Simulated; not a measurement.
# LiPb: simulated valence spectra at two photon energies

LiPb, cubic, space group Pm3̄m (No. 221), a = 3.522 Å. Calculated with the r²SCAN functional (a plane-wave cutoff of 500 eV and 12 × 12 × 12 k-points); the density of states was taken on 16 × 16 × 16 k-points. Each shell's density of states is weighted with its atomic cross section and its angular factor (linearly polarised light, analyser at 30°) and broadened (Gaussian of 0.45 eV, Lorentzian of 0.2 eV growing by 0.08 eV per eV of depth).

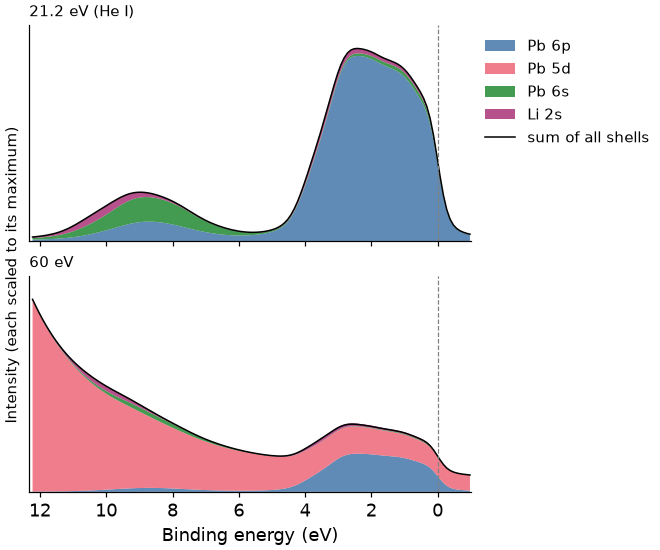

At 21.2 eV the plotted intensity is mainly Pb 6p (83 %) with Pb 6s (11 %). At 60 eV the plotted intensity is mostly Pb 5d (80 %) with Pb 6p (16 %). The share of Pb 5d grows the most on going to the higher photon energy. Another strong line lies outside the plot: Pb 5d at 17.3 eV (with 60 eV photons). Measured levels of such inner shells lie deeper. Spin–orbit coupling, left out here, splits the Pb 5d line. With the lifetime broadening chosen here, its tail reaches into the plot and counts in the shares.

The levels are Kohn–Sham ones, so measured peaks can lie elsewhere, and satellites and background are missing. Spin–orbit coupling is left out. It splits the 6p states of Pb by over 1 eV, so the real states there look different. The Pb 5d level splits in two as well.

Run time: 4.4 s on 4 threads of Intel Xeon at 2.60GHz (Ice Lake), shared host (SCF, bands and DOS, r2SCAN, LiPb, 2 atoms, k-mesh 12×12×12, cutoff 500 eV, dense mesh 16×16×16).
